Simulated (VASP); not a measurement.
# BAs: X-ray absorption with a core hole, part 2 of 2

Aim: an X-ray absorption edge of BAs by the supercell core-hole method. The cell has space group F-43m. The start is a cell from a database of measured crystal structures.

VASP 6.6.1, plane waves and PAW; the level of theory is named at each step.

So far. Step 3 (K edge, Wyckoff site B a, full hole): The smoothed xx curve reaches a tenth of its top at about 190 eV.

## Step 4: K edge, Wyckoff site B a, no hole

This step: supercell core-hole method, PBE, no hole; plane waves and PAW (B, As, B) (VASP 6.6.1).

With CLZ = 0 the final states feel no hole, which shows what the hole does. NBANDS covers the range above the edge.

INCAR

```
SYSTEM = BAs
PREC = Accurate
ENCUT = 400
EDIFF = 1E-06
NELM = 100
ISMEAR = 0
SIGMA = 0.05
LREAL = .FALSE.
ALGO = Normal
GGA = PE
NBANDS = 120
LWAVE = .FALSE.
LCHARG = .FALSE.
KPAR = 2
ICORELEVEL = 2
CLNT = 1
CLN = 1
CLL = 0
CLZ = 0
CH_LSPEC = .TRUE.
CH_NEDOS = 1500
CH_SIGMA = 0.5
```

POSCAR

```
BAs
1.0
   -2.3885000000     -2.3885000000     -4.7770000000
   -2.3885000000     -2.3885000000      4.7770000000
   -2.3885000000      4.7770000000      2.3885000000
B As B
1 6 5
Direct
    0.6666666667      0.0000000000      0.3333333333
    0.5416666667      0.6250000000      0.3333333333
    0.3750000000      0.1250000000      0.0000000000
    0.8750000000      0.6250000000      0.0000000000
    0.7083333333      0.1250000000      0.6666666667
    0.2083333333      0.6250000000      0.6666666667
    0.0416666667      0.1250000000      0.3333333333
    0.5000000000      0.5000000000      0.0000000000
    0.0000000000      0.0000000000      0.0000000000
    0.8333333333      0.5000000000      0.6666666667
    0.3333333333      0.0000000000      0.6666666667
    0.1666666667      0.5000000000      0.3333333333
```

KPOINTS

```
Automatic mesh
0
Gamma
3 3 3
0 0 0
```

Potentials, in the order of the species: B, As and B (PBE family, release 64).

Launch:

```bash
mpirun -np 8 vasp_std
```

Log:

```text
[banner, memory and clock lines left out]
running    8 mpi-ranks, on    1 nodes
 distrk:  each k-point on    4 cores,    2 groups
 distr:  one band on    1 cores,    4 groups

 POSCAR found type information on POSCAR B AsB
 POSCAR found :  3 types and      12 ions
 [... a notice as in an earlier step ...]

 LDA part: xc-table for (Slater+PW92), standard interpolation
 POSCAR, INCAR and KPOINTS ok, starting setup
 FFT: planning ... GRIDC
 FFT: planning ... GRID_SOFT
 FFT: planning ... GRID
 WAVECAR not read
 entering main loop
       N       E                     dE             d eps       ncg     rms          rms(c)
DAV:   1     0.118896913707E+03    0.11890E+03   -0.13033E+04  2400   0.283E+02
DAV:   2    -0.650905220427E+02   -0.18399E+03   -0.17213E+03  2928   0.870E+01
DAV:   3    -0.722184758914E+02   -0.71280E+01   -0.70190E+01  2840   0.148E+01
DAV:   4    -0.722417237665E+02   -0.23248E-01   -0.23243E-01  2848   0.814E-01
DAV:   5    -0.722417451326E+02   -0.21366E-04   -0.21366E-04  2768   0.289E-02    0.121E+01
DAV:   6    -0.687680306255E+02    0.34737E+01   -0.33108E-01  2704   0.279E+00    0.569E+00
DAV:   7    -0.684116701097E+02    0.35636E+00   -0.50912E-01  2904   0.132E+00    0.244E+00
DAV:   8    -0.683770019916E+02    0.34668E-01   -0.48137E-02  2752   0.463E-01    0.241E-01
DAV:   9    -0.683787981558E+02   -0.17962E-02   -0.35750E-03  2720   0.109E-01    0.158E-01
DAV:  10    -0.683795624039E+02   -0.76425E-03   -0.59340E-04  2640   0.462E-02    0.382E-02
DAV:  11    -0.683795738563E+02   -0.11452E-04   -0.24145E-05  2912   0.971E-03    0.242E-02
DAV:  12    -0.683795757388E+02   -0.18824E-05   -0.70645E-06  2704   0.470E-03    0.389E-03
DAV:  13    -0.683795759901E+02   -0.25134E-06   -0.11628E-07  1872   0.575E-04
   1 F= -.68379576E+02 E0= -.68379576E+02  d E =-.453074E-12
 Starting Core_Hole_Spec
 Ending Core_Hole_Spec
```

Elapsed: 11 s, on 8 MPI ranks of Intel Xeon 6975P-C (Granite Rapids), shared host; peak memory 1.4 GiB; 72 s of CPU time.

From OUTCAR (step 4):

```text
 Found     10 irreducible k-points:

   NELECT =      48.0000    total number of electrons

 the core state eigenenergies are
   1-  1s   -167.6456
   2-  1s -11706.2391  2s  -1474.8357  2p  -1291.6557  3s   -178.9695  3p   -122.3535
       3d    -29.3905
   3-  1s -11706.2391  2s  -1474.8357  2p  -1291.6556  3s   -178.9695  3p   -122.3535
       3d    -29.3905
   4-  1s -11706.2391  2s  -1474.8357  2p  -1291.6557  3s   -178.9695  3p   -122.3535
       3d    -29.3905
   5-  1s -11706.2391  2s  -1474.8357  2p  -1291.6557  3s   -178.9695  3p   -122.3535
       3d    -29.3905
   6-  1s -11706.2391  2s  -1474.8357  2p  -1291.6557  3s   -178.9695  3p   -122.3535
       3d    -29.3905
   7-  1s -11706.2391  2s  -1474.8357  2p  -1291.6557  3s   -178.9695  3p   -122.3535
       3d    -29.3905
   8-  1s   -167.6456
   9-  1s   -167.6456
  10-  1s   -167.6456
  11-  1s   -167.6456
  12-  1s   -167.6456

 E-fermi :   6.3683

 k-point     1 :       0.0000    0.0000    0.0000
  band No.  band energies     occupation
    ...
     20       4.3071      2.00000
     21       4.3073      2.00000
     22       6.1300      2.00000
     23       6.1302      2.00000
     24       6.1306      2.00000
     25       8.6075      0.00000
     26       8.6075      0.00000
     27       8.8185      0.00000
     28       9.3996      0.00000
     29       9.4001      0.00000
    ...

 k-point     2 :       0.3333    0.0000    0.0000
  band No.  band energies     occupation
    ...
     20       3.1063      2.00000
     21       3.3656      2.00000
     22       3.8408      2.00000
     23       4.3794      2.00000
     24       5.4479      2.00000
     25       9.3263      0.00000
     26       9.3726      0.00000
     27       9.7046      0.00000
     28       9.8242      0.00000
     29       9.9755      0.00000
    ...

  Total        3.5510080      3.5510080      3.3857392      0.1120277     -0.0063411     -0.0063411
  in kB       34.7940718     34.7940718     33.1747069      1.0976883     -0.0621327     -0.0621327
  external PRESSURE =      34.2542835 kB  Pullay stress =       0.0000000 kB

 POSITION                                       TOTAL-FORCE (eV/Angst)
 -----------------------------------------------------------------------------------
     -2.38850     -0.00000     -2.38850         0.004886      0.004886     -0.012974
     -3.58275     -1.19425      1.19425        -0.004889     -0.004889      0.012973
     -1.19425     -1.19425     -1.19425        -0.004894     -0.004873      0.012974
     -3.58275     -3.58275     -1.19425        -0.004894     -0.004873      0.012975
     -3.58275      1.19425     -1.19425        -0.004873     -0.004894      0.012974
     -3.58275      1.19425      3.58275        -0.004873     -0.004894      0.012975
     -1.19425      1.19425      1.19425        -0.004889     -0.004889      0.012973
     -2.38850     -2.38850      0.00000         0.004887      0.004884     -0.012974
      0.00000      0.00000      0.00000         0.004886      0.004884     -0.012974
     -4.77700      0.00000      0.00000         0.004884      0.004887     -0.012974
     -2.38850      2.38850      0.00000         0.004884      0.004886     -0.012974
     -2.38850     -0.00000      2.38850         0.004886      0.004886     -0.012973
 -----------------------------------------------------------------------------------
    total drift:                               -0.000127     -0.000117      0.000122

  FREE ENERGIE OF THE ION-ELECTRON SYSTEM (eV)
  ---------------------------------------------------
  free  energy   TOTEN  =       -68.3795759901 eV

  energy  without entropy=      -68.3795759901  energy(sigma->0) =      -68.37957599

[... 9 parts as in an earlier step ...]

[... 4 further parts left out ...]
```

This step gave:

- free energy (TOTEN): -68.3796 eV
- Fermi energy: 6.368 eV
- pressure: 3.425 GPa

The imaginary dielectric function times 10^5 has structure finer than the step of the table below, so its rows give means over 2.5 eV, whole bins alone (the curve runs from 186 to 231 eV). Peaks (eV: height): xx 195.87: 152, 198.14: 148, 200.60: 170, 205.43: 125, 212.62: 86.5, 217.70: 87.2; zz 195.62: 144, 197.99: 144, 200.70: 171, 205.33: 132, 213.33: 83.7.

Smoothed further by a Gaussian, to a width of roughly 1 to 1.2 eV in all; heights scale with one over the cell volume; the energy axis is the program's own, and the fall at its high end is where NBANDS ends. Table of imaginary dielectric function times 10^5 by photon energy; means over each step:

```tsv
photon energy (eV)	xx	zz
190.0	10.9	12.0
192.5	99.5	97.1
195.0	134	136
197.5	124	122
200.0	136	138
202.5	68.3	67.0
205.0	92.5	93.2
207.5	34.7	35.3
210.0	53.8	52.0
212.5	73.1	73.4
215.0	67.0	69.8
217.5	78.8	72.5
220.0	39.2	37.1
222.5	2.91	1.97
225.0	0	0
```

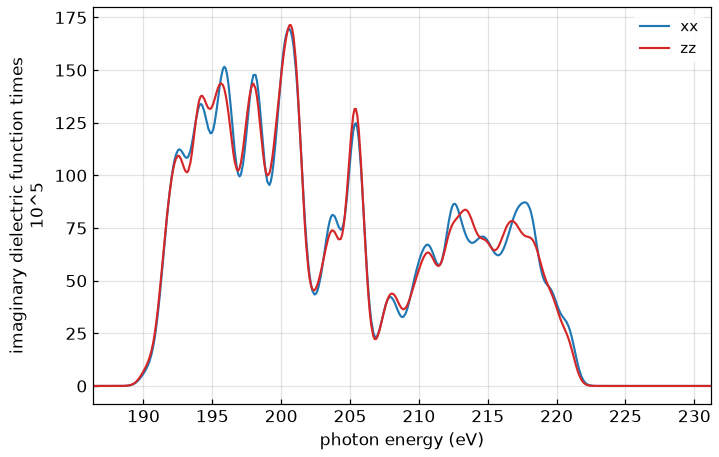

Imaginary dielectric function times 10^5 against photon energy.

The smoothed xx curve reaches a tenth of its top at about 191 eV.

## Step 5: Summary

This step: supercell core-hole method, PBE; plane waves and PAW (VASP 6.6.1).

No new run; the numbers come from the runs before.

Core-hole runs:

```tsv
site	hole	cost (core minutes)
B a	full hole	1.47
B a	no hole	1.41
```

## Step 6: What came out

```
K edge of B a, full hole : xx reaches a tenth of its top at 189.88 eV on the program's axis; share within the next 5 eV of the next 20 eV: 45 %
K edge of B a, no hole   : xx reaches a tenth of its top at 190.65 eV on the program's axis; share within the next 5 eV of the next 20 eV: 28 %
```

The B K edge, for light polarised along x, reaches a tenth of its top at 189.88 eV on the program's axis. That mark passes over any weaker pre-edge, and only dipole transitions enter. In the charged run (full hole) weight just under or at the onset may be a state bound to the hole or the highest filled band counted as a final state; this wasn't checked, so onset and share of that run are in doubt. Share of the first 20 eV of absorption that lies within 5 eV of the onset: 28 % with no hole and 45 % with full hole. The hole draws weight to the edge. One site of the element was run (Wyckoff letter a). With 12 atoms and a 3×3×3 mesh the peak shapes still carry the imprint of the mesh, and the holes are close enough to feel one another. The fall at the high end is where NBANDS ends. The other core electrons stay frozen, so neither the program's energy axis nor the change of TOTEN is an excitation energy; spectra are aligned at the onset when set beside measurement. The given cell is kept, although it stands at +3.4 GPa at PBE and ENCUT = 400 eV, which holds the mismatch of the given cell with this functional and any basis-set error. Not tabulated here, as repeats of values shown or as unfit to read for their mesh, reference level or band range: gaps (K edge, supercell without a hole); pressures of a box with vacuum or a charge (K edge); core levels (K edge).

[Lines on the potential files, build, host, timing and source positions are cut from VASP's logs without a mark.]

[Logs are printed without paths, hosts, clocks, repeated set-up lines and the standing remarks that a program may print on its own settings, such as how far it seeks lower states.]

[Hosts, paths, dates, database ids (printed as entryN), source tags and the programs' standing remarks are cut or masked in the printed files.]
